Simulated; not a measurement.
# TiO2 (Rutile): G0W0 on DFT+U starts

Wanted: the sensitivity of G0W0 for TiO2 (Rutile) to the U on Ti d.

Main program and level: unnamed code; G0W0 on a series of starts, plane waves, PAW.

**What was measured.**

- Gap 3.05 eV: band gap; bulk crystal (literature experimental value) (quoted in “Hydrogen related defects in titanium dioxide at the interface to palladium”, 2021, arxiv:2112.05953).

- Gap 3.28 eV: optical bandgap after anatase to rutile transformation; spectroscopic ellipsometry; film (polycrystalline sol-gel film on Si(100), annealed at high temperature below 800 °C) (“Photocatalytic Performance of Sol-Gel Prepared TiO2 Thin Films Annealed at Various Temperatures”, 2023, pmc:10419699).

- Gap 3.03 eV: experimental band gap, quoted; bulk crystal (quoted in “Polaron-induced phonon localization and stiffening in rutile TiO2”, 2016, arxiv:1612.05679).

- Gap 3.09 ± 0.06 eV: optical gap from Tauc plot assuming indirect allowed transition; UV/vis diffuse reflectance, Kubelka-Munk and Tauc analysis; film (30 nm ALD shell on quartz particles, grown at 200 C, annealed in air at 500 C; rutile-rich with some anatase) on SiO2 (quartz particles) (“Defect-Mediated Crystallization of the Particulate TiO2 Photocatalyst Grown by Atomic Layer Deposition”, 2024, pmc:11726664).

Most raw output is cut from this account.

## 1. Starting point

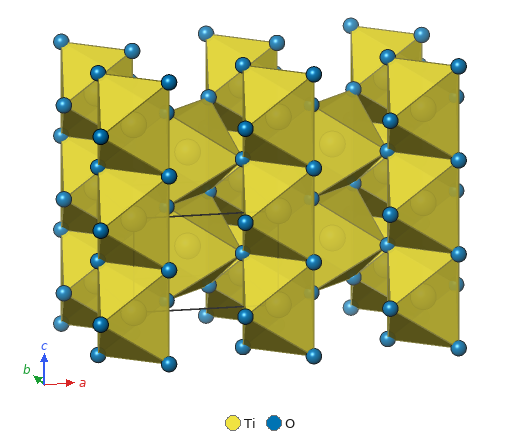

The starting structure, seen slightly off an axis (titanium yellow, oxygen blue). 2×1×2 cells are drawn. Some periodic images of atoms are drawn too.

The cell and positions come from the Crystallography Open Database and are kept as given unless a step says otherwise. The default PAW set here is soft_2. Its files were made with PBE.

## 2. Start r2SCAN

G0W0 replaces the xc potential by the self-energy, built once from these orbitals. Only a window of levels is corrected, while the sums run over the empty bands that the input names.

This step: G0W0 on r2SCAN, plane waves, PAW.

The input, input.yaml:

```yaml
crystal:
  lattice:
    - [4.5922, 0.0, 0.0]
    - [0.0, 4.5922, 0.0]
    - [0.0, 0.0, 2.9574]
  atoms:
    - { symbol: Ti, position: [0.0, 0.0, 0.0] }
    - { symbol: Ti, position: [0.5, 0.5, 0.5] }
    - { symbol: O, position: [0.30496, 0.30496, 0.0] }
    - { symbol: O, position: [0.19504, 0.80496, 0.5] }
    - { symbol: O, position: [0.69504, 0.69504, 0.0] }
    - { symbol: O, position: [0.80496, 0.19504, 0.5] }
kpoints:
  mp_grid: { grid: [4, 4, 6] }
hamiltonian:
  xc: r2scan
scf:
  occupations: { method: fixed }
gw:
  n_empty_bands: 260
  ecut_chi: 150
  qp_bands: [v2, c2]
  qp_kpoints: band_edges
  screening: { model: contour_deformation }
```

Launch:

```sh
$ dft run input.yaml --threads 3 --pin off --max-ram 64512MiB --backend cuda --events-out ev --progress --plain --runs-dir out --devices 1 --max-vram 24GiB  # rebuilt from the run's record
```

The job ended after 38 s (1 × NVIDIA H100 80GB HBM3 (shared by 3 runs) with 3 threads of AMD EPYC 7R13 (Zen 3), shared host; peak memory 1.6 GiB).

This step gave:

| Property | Result |
| --- | --- |
| bands summed | 284 |
| RPA ε∞ on this mesh (eigenvalues) | 6.278, 6.278, 7.478 |
| plane waves in the screening matrix | 265 |
| q-points in the mesh | 96 |
| G0W0 gap on the mesh | 3.210 eV |
| k of the valence top | 0, 0, 0 |
| k of the conduction bottom | 0, -0.5, -0.5 |
| starting gap on the mesh | 2.231 eV |
| Z at the valence top | 0.7179 |
| Z at the conduction bottom | 0.7261 |
| least direct G0W0 gap on the computed points | 3.255 eV |

The gap on the mesh goes from 2.23 eV to 3.21 eV, a correction of +0.98 eV, though a band edge has moved to another state.

## 3. Start r2SCAN+U(Ti-d,1)

A Hubbard term shifts the chosen shell in the start, and with it the screening and the orbitals.

This step: G0W0 on r2SCAN+U, plane waves, PAW.

input.yaml: that of step 2 with these lines changed.

```diff
@@ -16,2 +16,3 @@
   xc: r2scan
+  hubbard: { sites: [{ species: Ti, l: d, u_eff: 1.0 }] }
 scf:
```

The job ended after 24 s (1 × NVIDIA H100 80GB HBM3 (shared by 3 runs) with 3 threads; peak memory 1.6 GiB; 39 s of CPU time).

Numbers from this step:

```
bands summed                                 : 284
RPA ε∞ on this mesh (eigenvalues)            : 6.039, 6.039, 7.158
plane waves in the screening matrix          : 265
q-points in the mesh                         : 96
G0W0 gap on the mesh                         : 3.174 eV
k of the valence top                         : 0, 0, 0
k of the conduction bottom                   : 0, -0.5, -0.5
starting gap on the mesh                     : 2.351 eV
Z at the valence top                         : 0.7213
Z at the conduction bottom                   : 0.7274
least direct G0W0 gap on the computed points : 3.211 eV
```

Against the run with 4×4×6 mesh, 260 empty bands, screening to 150 eV on r2SCAN, the gap moves by −0.04 eV, while the start moved by +0.12 eV.

## 4. Start r2SCAN+U(Ti-d,4)

input.yaml: that of step 3 with these lines changed.

```diff
@@ -16,3 +16,3 @@
   xc: r2scan
-  hubbard: { sites: [{ species: Ti, l: d, u_eff: 1.0 }] }
+  hubbard: { sites: [{ species: Ti, l: d, u_eff: 4.0 }] }
 scf:
```

The job ended after 21 s (1 × NVIDIA H100 80GB HBM3 (shared by 3 runs) with 3 threads; peak memory 1.6 GiB; 35 s of CPU time).

Numbers from this step:

```
bands summed                                 : 284
RPA ε∞ on this mesh (eigenvalues)            : 5.389, 5.389, 6.284
plane waves in the screening matrix          : 265
G0W0 gap on the mesh                         : 3.082 eV
k of the valence top                         : 0, 0, 0
k of the conduction bottom                   : 0, -0.5, -0.5
starting gap on the mesh                     : 2.733 eV
least direct G0W0 gap on the computed points : 3.088 eV
```

Against the run with 4×4×6 mesh, 260 empty bands, screening to 150 eV on r2SCAN+U(Ti-d,1), the gap moves by −0.09 eV, while the start moved by +0.38 eV.

## 5. Start r2SCAN+U(Ti-d,6)

input.yaml: that of step 4 with these lines changed.

```diff
@@ -16,3 +16,3 @@
   xc: r2scan
-  hubbard: { sites: [{ species: Ti, l: d, u_eff: 4.0 }] }
+  hubbard: { sites: [{ species: Ti, l: d, u_eff: 6.0 }] }
 scf:
```

Elapsed: 25 s, on 1 × NVIDIA H100 80GB HBM3 (shared by 3 runs) with 3 threads; peak memory 1.6 GiB; 38 s of CPU time.

This step gave:

```yaml
bands_summed: 284
rpa_eps_infinity_on_this_mesh_eigenvalues: 5.016, 5.016, 5.784
plane_waves_in_the_screening_matrix: 265
g0w0_gap_on_the_mesh: 3.018 eV
k_of_the_valence_top: 0, 0, 0
k_of_the_conduction_bottom: 0, 0, 0
starting_gap_on_the_mesh: 3.012 eV
least_direct_g0w0_gap_on_the_computed_points: 3.018 eV
```

Against the run with 4×4×6 mesh, 260 empty bands, screening to 150 eV on r2SCAN+U(Ti-d,4), the gap moves by −0.06 eV, while the start moved by +0.28 eV.

## 6. The series

All with 4×4×6 mesh, 260 empty bands, screening to 150 eV. Times are wall times on 1 × NVIDIA H100 80GB HBM3 (shared by 3 runs) with 3 threads of AMD EPYC 7R13 (Zen 3), shared host, good to a factor of about two.

```csv
U on Ti d (eV),starting gap (eV),G0W0 gap (eV),shift (eV),mean RPA ε∞,time
0,2.23,3.21,+0.98,6.68,38 s
1,2.35,3.17,+0.82,6.41,24 s
4,2.73,3.08,+0.35,5.69,21 s
6,3.01,3.02,+0.01,5.27,25 s
```

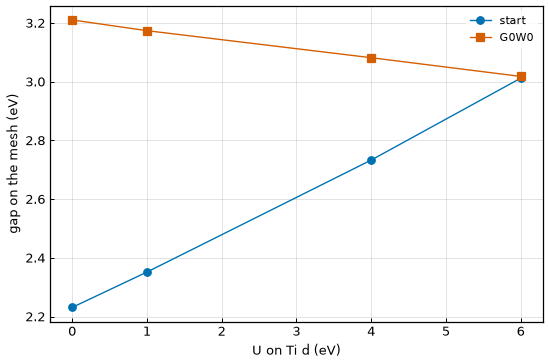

Starting and G0W0 gaps against the U on Ti d.

## 7. Summary of results

```json
{
 "r2SCAN": "start 2.23 eV, G0W0 3.21 eV",
 "r2SCAN+U(Ti-d,1)": "start 2.35 eV, G0W0 3.17 eV",
 "r2SCAN+U(Ti-d,4)": "start 2.73 eV, G0W0 3.08 eV",
 "r2SCAN+U(Ti-d,6)": "start 3.01 eV, G0W0 3.02 eV",
 "known limits": "not at the basis limit"
}
```

From 0 to 6 eV the starting gap changes by +0.78 eV and the G0W0 gap by −0.19 eV, while the mean ε∞ goes from 6.68 to 5.27. At 6 eV the correction is only +0.01 eV: that start nearly reproduces itself. Against experiment, by G0W0@r2SCAN: the gap of 3.21 eV lies +0.16 eV from the measured 3.05 eV (kind not stated, quoted 2021); the gap of 3.21 eV lies −0.07 eV from the measured 3.28 eV (optical, 2023); the gap of 3.21 eV lies +0.18 eV from the measured 3.03 eV (kind not stated, quoted 2016); the gap of 3.21 eV lies +0.12 eV from the measured 3.09 ± 0.06 eV (indirect, on SiO2 (quartz particles), 2024). An exciton line or allowed optical edge lies below the quasiparticle gap by the binding energy; a forbidden edge can push the onset above it. The fundamental gap at the top of the series is 3.02 eV. These are gaps on a coarse mesh. The calculation has static nuclei and no excitons; a measured gap holds zero-point and thermal motion, which mostly lowers it. Bands and cutoff are finite, so the gap is not at the basis limit. The miss can reach some tenths of an eV and take either sign; the mesh is an error of its own.

[Paths, hosts, dates, memory and timing lines, banners, echoed tables and standing remarks are left out of the program output.]

[Logs are printed without paths, hosts, clocks, repeated set-up lines and the standing remarks that a program may print on its own settings, such as how far it seeks lower states.]

[Runs of the session that timed out or met a known fault of the program may be left out.]

[Cells called generated may have been cut or substituted from an entry of the Crystallography Open Database or the Materials Project.]

[Hosts, paths, dates, database ids (printed as entryN), source tags and the programs' standing remarks are cut or masked in the printed files.]
